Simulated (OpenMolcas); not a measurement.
**Sm³⁺ among point charges: CASSCF levels and susceptibility**

Aim: the splitting of the states of Sm³⁺ in the field of 7 point charges, its lowest levels with spin-orbit coupling and its magnetic susceptibility.

Method: state-averaged CASSCF, spin-orbit coupling by RASSI with atomic mean-field integrals. Code: OpenMolcas 26.06.

## 1. What is computed

| Quantity | Value |
| --- | --- |
| Species | Sm³⁺ (samarium, Z = 62, 59 electrons) |
| Basis | ANO-RCC-VDZP [7s6p4d2f1g], 68 functions |
| Scalar Hamiltonian | DKH2, point nucleus |
| Inactive shells | 1s 2s 2p 3s 3p 3d 4s 4p 4d 5s 5p |
| Active space | 5 electrons in 7 orbitals (4f) |
| Some configurations of this space | 4f⁵ |
| Orbitals | optimised for the highest spin of each parity, averaged over all roots |

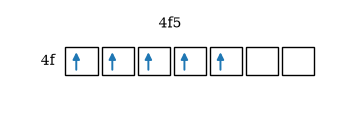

Outer shells as boxes.

The ion sits among 7 point charges of -1 e arranged as a pentagonal bipyramid (D5h), 2.3 Å from the ion, with the axial distance 2.737 Å.

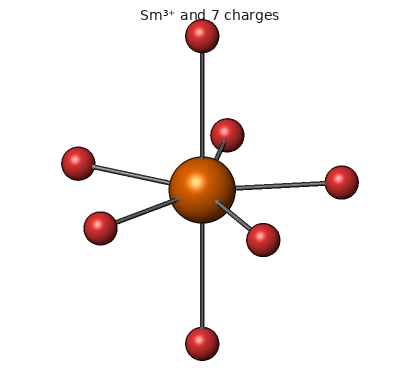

The ion and the point charges (red).

Each step is its own input file, run in one work folder so that later steps find the files of earlier ones. Labels, J, g values, rates, χT and fits are worked out afterwards by a script from the matrices that RASSI stores.

## 2. Basis and integrals

a.inp reads:

```
&GATEWAY
Coord
1

Sm 0.0 0.0 0.0
Basis=ANO-RCC-VDZP
Group=NoSym
NoMove
AngMom=0.0 0.0 0.0
AMFI
XField
7 Angstrom 0
2.300000 0.000000 0.000000 -1.000000
0.710739 2.187430 0.000000 -1.000000
-1.860739 1.351906 0.000000 -1.000000
-1.860739 -1.351906 0.000000 -1.000000
0.710739 -2.187430 0.000000 -1.000000
0.000000 0.000000 2.737000 -1.000000
0.000000 0.000000 -2.737000 -1.000000
&SEWARD
```

Standard output:

```text
Basis set label: SM.ANO-RCC...7S6P4D2F1G.

      Electronic valence basis set:
      ------------------
      Associated Effective Charge  62.000000 au
      Associated Actual Charge     62.000000 au
      Nuclear Model: Point charge

      Shell  nPrim  nBasis  Cartesian Spherical Contaminant
         s      25       7        X
         p      22       6        X
         d      15       4                 X
         f      11       2                 X
         g       4       1                 X
                  Relativistic Douglas-Kroll-Hess integrals:
                    - DKH order of Hamiltonian: 2
                    - DKH order of Properties : 0
                  Atomic mean-field integrals
```

## 3. CASSCF: sextets, 21 roots

a.inp reads:

```
&RASSCF
FileOrb=start.orb
Symmetry=1
Spin=6
nActEl=5 0 0
Inactive=27
Ras2=7
CIRoot=21 21 1
SDav=21
CIMx=300
Iter=120 100
PrWF=0.3
OrbListing=Nothing
MaxOrb=0
>>> COPY $Project.JobIph JOB001
```

start.orb holds the contracted functions of the basis, ordered by shell, or the orbitals of the step before.

Standard output, cut to the lines that bear on the results:

```text
[...]
      Number of active orbitals                  7
[...]
      Spin quantum number                      2.5
[...]
      Active orbitals                            7
[...]
      Number of CSFs                            21
      Number of root(s) required                21
[...]
      Convergence after  9 iterations
[...]
      Natural orbitals and occupation numbers for root  1
      sym 1:   0.500000   0.500000   1.000000   0.500000   1.000000   1.000000   0.500000
      Natural orbitals and occupation numbers for root  2
      sym 1:   0.500000   0.500000   1.000000   0.500000   1.000000   1.000000   0.500000
      Natural orbitals and occupation numbers for root  3
      sym 1:   0.500000   1.000000   1.000000   1.000000   0.500000   0.500000   0.500000
::    RASSCF root number  1 Total energy: -10421.71811433
::    RASSCF root number  2 Total energy: -10421.71811425
::    RASSCF root number  3 Total energy: -10421.71713706
[...]
::    RASSCF root number 18 Total energy: -10421.68331197
::    RASSCF root number 19 Total energy: -10421.57561978
::    RASSCF root number 20 Total energy: -10421.57054789
::    RASSCF root number 21 Total energy: -10421.57054789
```

## 4. CASSCF: quartets, 162 roots

a.inp reads:

```
&RASSCF
FileOrb=start.orb
Symmetry=1
Spin=4
nActEl=5 0 0
Inactive=27
Ras2=7
CIRoot=162 162 1
SDav=224
CIMx=300
Iter=120 100
PrWF=0.3
OrbListing=Nothing
MaxOrb=0
CIOnly
>>> COPY $Project.JobIph JOB002
```

Standard output, cut to the lines that bear on the results:

```text
[...]
      Number of active orbitals                  7
[...]
      Spin quantum number                      1.5
[...]
      Active orbitals                            7
[...]
      Number of CSFs                           224
      Number of root(s) required               162
[...]
      Natural orbitals and occupation numbers for root  1
      sym 1:   0.580396   0.611550   1.036379   0.580396   0.789835   0.789894   0.611550
      Natural orbitals and occupation numbers for root  2
      sym 1:   0.580396   0.611550   1.036379   0.580396   0.789894   0.789835   0.611550
      Natural orbitals and occupation numbers for root  3
      sym 1:   0.572568   0.835132   0.835132   0.712564   0.736018   0.736018   0.572568
::    RASSCF root number  1 Total energy: -10421.61461984
::    RASSCF root number  2 Total energy: -10421.61461984
::    RASSCF root number  3 Total energy: -10421.61452464
[...]
::    RASSCF root number 27 Total energy: -10421.61236861
::    RASSCF root number 28 Total energy: -10421.61211360
::    RASSCF root number 29 Total energy: -10421.61211360
::    RASSCF root number 30 Total energy: -10421.61199771
```

CIOnly: the orbitals of an earlier block are kept, and only the CI is solved.

## 5. CASSCF: doublets, 162 roots

a.inp reads:

```
&RASSCF
FileOrb=start.orb
Symmetry=1
Spin=2
nActEl=5 0 0
Inactive=27
Ras2=7
CIRoot=162 162 1
SDav=490
CIMx=300
Iter=120 100
PrWF=0.3
OrbListing=Nothing
MaxOrb=0
CIOnly
>>> COPY $Project.JobIph JOB003
```

Standard output, cut to the lines that bear on the results:

```text
[...]
      Number of active orbitals                  7
[...]
      Spin quantum number                      0.5
[...]
      Active orbitals                            7
[...]
      Number of CSFs                           490
      Number of root(s) required               162
[...]
      Natural orbitals and occupation numbers for root  1
      sym 1:   0.618920   0.890483   0.890483   0.647235   0.666980   0.666980   0.618920
      Natural orbitals and occupation numbers for root  2
      sym 1:   0.618918   0.890481   0.890481   0.647226   0.666988   0.666988   0.618918
      Natural orbitals and occupation numbers for root  3
      sym 1:   0.628533   0.813037   0.403045   0.813038   0.856990   0.856824   0.628533
::    RASSCF root number  1 Total energy: -10421.56263652
::    RASSCF root number  2 Total energy: -10421.56263631
::    RASSCF root number  3 Total energy: -10421.56255830
[...]
::    RASSCF root number 27 Total energy: -10421.55512206
::    RASSCF root number 28 Total energy: -10421.55467467
::    RASSCF root number 29 Total energy: -10421.55467467
::    RASSCF root number 30 Total energy: -10421.55435939
```

CIOnly: the orbitals of an earlier block are kept, and only the CI is solved.

## 6. RASSI: spin-orbit coupling between the states

a.inp reads:

```
&RASSI
NrOfJobIphs=3 21 108 40
1 2 3 4 5 6 7 8 9 10 11 12 13 14 15 16 17 18 19 20 21
1 2 3 4 5 6 7 8 9 10 11 12 13 14 15 16 17 18 19 20 21 22 23 24 25 26 27
28 29 30 31 32 33 34 35 36 37 38 39 40 41 42 43 44 45 46 47 48 49 50 51
52 53 54 55 56 57 58 59 60 61 62 63 64 65 66 67 68 69 70 71 72 73 74 75
76 77 78 79 80 81 82 83 84 85 86 87 88 89 90 91 92 93 94 95 96 97 98 99
100 101 102 103 104 105 106 107 108
1 2 3 4 5 6 7 8 9 10 11 12 13 14 15 16 17 18 19 20 21 22 23 24 25 26 27
28 29 30 31 32 33 34 35 36 37 38 39 40
IphNames
JOB001
JOB002
JOB003
EJob
SpinOrbit
DIPRint=1.0
SOCoupling=1000.0
Subsets=2
Property=9
'ANGMOM' 1 'ANGMOM' 2 'ANGMOM' 3 'MLTPL  1' 1 'MLTPL  1' 2 'MLTPL  1' 3
'AMFI' 1 'AMFI' 2 'AMFI' 3
SOProperty=3
'ANGMOM' 1 'ANGMOM' 2 'ANGMOM' 3
```

Standard output:

```text
SPIN-FREE ENERGIES:
  (Shifted by EMIN (a.u.) =     -10421.7181143279)

 SF State       Relative EMIN(au)   Rel lowest level(eV)    D:o, cm**(-1)      L_eff

     1             0.0000000000        0.0000000000              0.0000         5.0
     2             0.0000000771        0.0000020972              0.0169         5.0
     3             0.0009772706        0.0265928886            214.4861         5.0
     4             0.0009772706        0.0265928886            214.4861         5.0
     5             0.0024307341        0.0661436444            533.4845         5.0
     6             0.0024307341        0.0661436444            533.4845         5.0
     7             0.0037775853        0.1027933325            829.0841         5.0
     8             0.0037775853        0.1027933325            829.0841         5.0
     9             0.0047011728        0.1279254277           1031.7882         5.0
    10             0.0047011728        0.1279254277           1031.7882         5.0
    11             0.0050213666        0.1366383463           1102.0626         5.0
    12             0.0323477423        0.8802269113           7099.5088         3.0
    13             0.0326629668        0.8888046045           7168.6926         3.0
    14             0.0326629668        0.8888046045           7168.6926         3.0
    15             0.0333392007        0.9072058683           7317.1088         3.0
    16             0.0333392007        0.9072058683           7317.1088         3.0
    17             0.0348023532        0.9470202761           7638.2336         3.0
    18             0.0348023532        0.9470202761           7638.2336         3.0
    22             0.1034944900        2.8162285409          22714.4150         6.0
    23             0.1034944900        2.8162285409          22714.4150         6.0
    24             0.1035896843        2.8188189099          22735.3078         6.0
    25             0.1035899595        2.8188263979          22735.3682         6.0
    26             0.1040867009        2.8323434213          22844.3903         6.0
    27             0.1040867009        2.8323434213          22844.3903         6.0
    28             0.1046737013        2.8483165160          22973.2220         5.7
    29             0.1046737013        2.8483165160          22973.2220         5.7
    30             0.1050973853        2.8598455454          23066.2099         4.9
    31             0.1050973853        2.8598455454          23066.2099         4.9
    32             0.1053337223        2.8662766030          23118.0799         3.7
    33             0.1053337223        2.8662766030          23118.0799         3.7
    34             0.1054731374        2.8700702816          23148.6780         8.7
    35             0.1054731374        2.8700702816          23148.6780         8.7
    36             0.1054770623        2.8701770829          23149.5394         8.9
    37             0.1054770623        2.8701770829          23149.5394         8.9
    38             0.1054933332        2.8706198365          23153.1104         8.8
    39             0.1054933332        2.8706198365          23153.1104         8.8
    40             0.1055005184        2.8708153554          23154.6874         8.9
    41             0.1055126307        2.8711449479          23157.3457         9.0
    42             0.1055126307        2.8711449479          23157.3457         9.0
    43             0.1056621301        2.8752130333          23190.1570         9.0
Eigenvalues of complex Hamiltonian:
   -----------------------------------
  (Shifted by EMIN (a.u.) =     -10421.7181143279)

 SO State       Relative EMIN(au)   Rel lowest level(eV)    D:o, cm**(-1)     J-value

     1            -0.0201354265        0.0000000000              0.0000         1.2
     2            -0.0201354265        0.0000000000              0.0000         1.2
     3            -0.0182489276        0.0513342504            414.0387         2.2
     4            -0.0182489276        0.0513342504            414.0387         2.2
     5            -0.0165532577        0.0974757789            786.1952         2.5
     6            -0.0165532577        0.0974757789            786.1952         2.5
     7            -0.0149746440        0.1404320441           1132.6608         1.5
     8            -0.0149746440        0.1404320441           1132.6608         1.5
     9            -0.0134334092        0.1823711794           1470.9228         2.7
    10            -0.0134334092        0.1823711794           1470.9228         2.7
    11            -0.0123557330        0.2116962443           1707.4454         3.2
    12            -0.0123557330        0.2116962443           1707.4454         3.2
    13            -0.0120419757        0.2202340158           1776.3071         3.5
    14            -0.0120419757        0.2202340158           1776.3071         3.5
    15            -0.0090956507        0.3004076023           2422.9507         1.7
    16            -0.0090956507        0.3004076023           2422.9507         1.7
    17            -0.0078038801        0.3355584706           2706.4616         3.1
    18            -0.0078038801        0.3355584706           2706.4616         3.1
    19            -0.0068658287        0.3610841490           2912.3401         3.8
    20            -0.0068658287        0.3610841490           2912.3401         3.8
    21            -0.0063637565        0.3747462311           3022.5322         4.3
    22            -0.0063637565        0.3747462311           3022.5322         4.3
    23            -0.0061781714        0.3797962583           3063.2634         4.5
    24            -0.0061781714        0.3797962583           3063.2634         4.5
    25            -0.0026752709        0.4751150361           3832.0612         1.9
    26            -0.0026752709        0.4751150361           3832.0612         1.9
    27            -0.0015748594        0.5050587601           4073.5736         3.5
    28            -0.0015748594        0.5050587601           4073.5736         3.5
    29            -0.0006554092        0.5300782731           4275.3696         4.4
    30            -0.0006554092        0.5300782731           4275.3696         4.4
    31             0.0000079941        0.5481303986           4420.9698         4.9
    32             0.0000079941        0.5481303986           4420.9698         4.9
    33             0.0004123671        0.5591339475           4509.7194         5.3
    34             0.0004123671        0.5591339475           4509.7194         5.3
    35             0.0005949234        0.5641015561           4549.7859         5.5
    36             0.0005949234        0.5641015561           4549.7859         5.5
    37             0.0041161413        0.6599187781           5322.6039         2.1
    38             0.0041161413        0.6599187781           5322.6039         2.1
    39             0.0050257457        0.6846703747           5522.2390         3.8
    40             0.0050257457        0.6846703747           5522.2390         3.8
    41             0.0059393403        0.7095305490           5722.7498         4.9
Weights of the five most important spin-orbit-free states for each spin-orbit state.

 SO State  Total energy (au)           Spin-free states, spin, and weights
 -------------------------------------------------------------------------------------------------------
    1        -0.020135       1 2.5  0.3315    2 2.5  0.3315    4 2.5  0.1123    3 2.5  0.1123    5 2.5  0.0320
    2        -0.020135       1 2.5  0.3315    2 2.5  0.3315    4 2.5  0.1123    3 2.5  0.1123    5 2.5  0.0320
    3        -0.018249       4 2.5  0.2246    3 2.5  0.2246    5 2.5  0.1519    6 2.5  0.1519    7 2.5  0.0716
    4        -0.018249       4 2.5  0.2246    3 2.5  0.2246    5 2.5  0.1519    6 2.5  0.1519    7 2.5  0.0716
    5        -0.016553      11 2.5  0.1576    9 2.5  0.1572   10 2.5  0.1572    7 2.5  0.1474    8 2.5  0.1474
    6        -0.016553      11 2.5  0.1576    9 2.5  0.1572   10 2.5  0.1572    7 2.5  0.1474    8 2.5  0.1474
    7        -0.014975       1 2.5  0.2714    2 2.5  0.2714    4 2.5  0.1534    3 2.5  0.1534    5 2.5  0.0516
    8        -0.014975       1 2.5  0.2714    2 2.5  0.2714    4 2.5  0.1534    3 2.5  0.1534    5 2.5  0.0516
    9        -0.013433       6 2.5  0.1525    5 2.5  0.1525    1 2.5  0.1160    2 2.5  0.1160    7 2.5  0.1029
   10        -0.013433       6 2.5  0.1525    5 2.5  0.1525    1 2.5  0.1160    2 2.5  0.1160    7 2.5  0.1029
   11        -0.012356      11 2.5  0.1926    9 2.5  0.1645   10 2.5  0.1645    3 2.5  0.1484    4 2.5  0.1484
   12        -0.012356      11 2.5  0.1926    9 2.5  0.1645   10 2.5  0.1645    3 2.5  0.1484    4 2.5  0.1484
```

These steps took 71 s in all on 1 thread, shared host.

Spin-free states:

```tsv
state	degeneracy	E (cm-1)	free-ion L (%)
sextet	2	0	H (100)
sextet	2	214	H (100)
sextet	2	533	H (100)
sextet	2	829	H (100)
sextet	2	1032	H (100)
sextet	1	1102	H (100)
sextet	1	7100	F (100)
sextet	2	7169	F (100)
sextet	2	7317	F (100)
sextet	2	7638	F (100)
quartet	2	22714	I (99)
quartet	2	22735	I (99)
quartet	2	22844	I (98)
quartet	2	22973	I (82)
quartet	2	23066	F (50)
quartet	2	23118	F (74)
quartet	2	23149	M (91)
quartet	2	23150	M (97)
quartet	2	23153	M (94)
quartet	1	23155	M (99)
quartet	2	23157	M (98)
quartet	2	23190	M (99)
quartet	2	23206	I (55)
quartet	2	23208	I (47)
```

With spin-orbit coupling:

```tsv
E (cm-1)	Degeneracy	2S+1	J	abs mJ (%)	g
0.0	2	6	2.53	5/2 (100)	0.00 0.00 0.89
414.0	2	6	2.57	3/2 (100)	0.00 0.00 0.24
786.2	2	6	2.53	1/2 (100)	0.45 1.15 1.15
1133	2	6	3.53	7/2 (100)	0.00 0.00 5.24
1471	2	6	3.53	5/2 (100)	0.00 0.00 3.64
1707	2	6	3.49	3/2 (100)	0.00 0.00 2.56
1776	2	6	3.49	1/2 (100)	1.17 3.74 3.74
2423	2	6	4.52	9/2 (100)	0.00 0.00 9.22
2706	2	6	4.52	7/2 (100)	0.00 0.00 7.22
2912	2	6	4.49	5/2 (100)	0.00 0.00 5.46
3023	2	6	4.49	3/2 (100)	0.00 0.00 3.51
3063	2	6	4.49	1/2 (100)	1.20 5.62 5.62
3832	2	6	5.51	11/2 (100)	0.00 0.00 12.96
4074	2	6	5.51	9/2 (100)	0.00 0.00 10.67
4275	2	6	5.50	7/2 (100)	0.00 0.00 8.51
4421	2	6	5.49	5/2 (100)	0.00 0.00 6.27
4510	2	6	5.49	3/2 (100)	0.00 0.00 3.85
4550	2	6	5.49	1/2 (100)	1.30 7.38 7.38
5323	2	6	6.50	13/2 (100)	0.00 0.00 16.52
5522	2	6	6.50	11/2 (100)	0.00 0.00 14.06
5723	2	6	6.49	9/2 (100)	0.00 0.00 11.68
5900	2	6	6.48	7/2 (100)	0.00 0.00 9.26
6035	2	6	6.48	5/2 (100)	0.00 0.00 6.72
6124	2	6	6.48	3/2 (100)	0.00 0.00 4.08
```

The table of states holds 24 of 93 computed; the rest, higher up, is left out. Principal g values are given for doublets only; a zero marks a field direction without first-order Zeeman splitting.

Powder χT (cm³ K/mol): 0.03 at 2 K, 0.03 at 5 K, 0.03 at 10 K, 0.04 at 20 K, 0.07 at 50 K, 0.11 at 100 K, 0.16 at 150 K, 0.20 at 200 K, 0.25 at 250 K, 0.29 at 300 K.

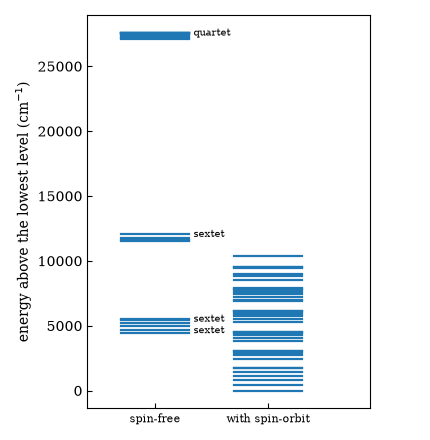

The states in the field without (left) and with (right) spin-orbit coupling.

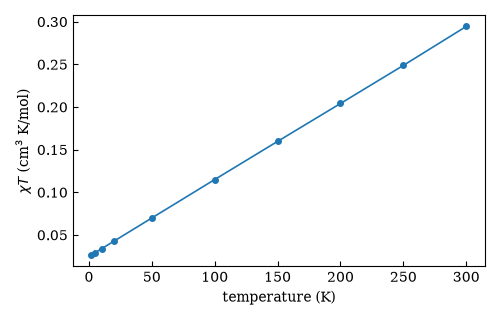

χT against temperature.

Stevens parameters of the J = 5/2 multiplet, 786 cm⁻¹ wide (cm⁻¹): B20 = -4.237e+01, B40 = 3.932e-01.

Orbitals of the lowest block (energies include the constant potential of the surroundings):

```tsv
shell	space	energy (hartree)	mean occupation	⟨r²⟩ (bohr²)
1s	inactive	-1727.2056	2.000	0.000671
2s	inactive	-286.3398	2.000	0.0110
2p	inactive	-255.6794	6.000	0.00886
3s	inactive	-64.2862	2.000	0.0737
3p	inactive	-54.4372	6.000	0.0737
3d	inactive	-40.8539	10.000	0.0625
4s	inactive	-13.2942	2.000	0.378
4p	inactive	-9.9401	6.000	0.425
4d	inactive	-5.0572	10.000	0.520
4f	RAS2		5.000	0.947
5s	inactive	-1.4643	2.000	2.22
5p	inactive	-0.5265	6.000	2.90
```

## 7. Results

| quantity | value |
| --- | --- |
| method | CASSCF |
| spin-free ground state | sextet, 2-fold in its orbital part |
| first state of the same spin within the active space | sextet at 214 cm⁻¹ |
| lowest level | 2-fold, g = 0.00, 0.00, 0.89 |
| next level | 414.0 cm⁻¹ |
| χT at 300 K | 0.29 cm³ K/mol |
| effective moment at 300 K | 1.53 μB |

In words: The spin-free ground state (sextet) comes to 100 % from free-ion H terms and keeps the highest spin of the shell. The quartets, doublets rest on orbitals optimised for another spin in at least one step, which raises them against the optimised states. Not all states of the active space went into the spin-orbit step. High states of lower spin are left out of the spin-orbit mixing, and CASSCF puts spin-flip levels too high. Point charges carry no covalency, so the field is a model and not that of real ligands.
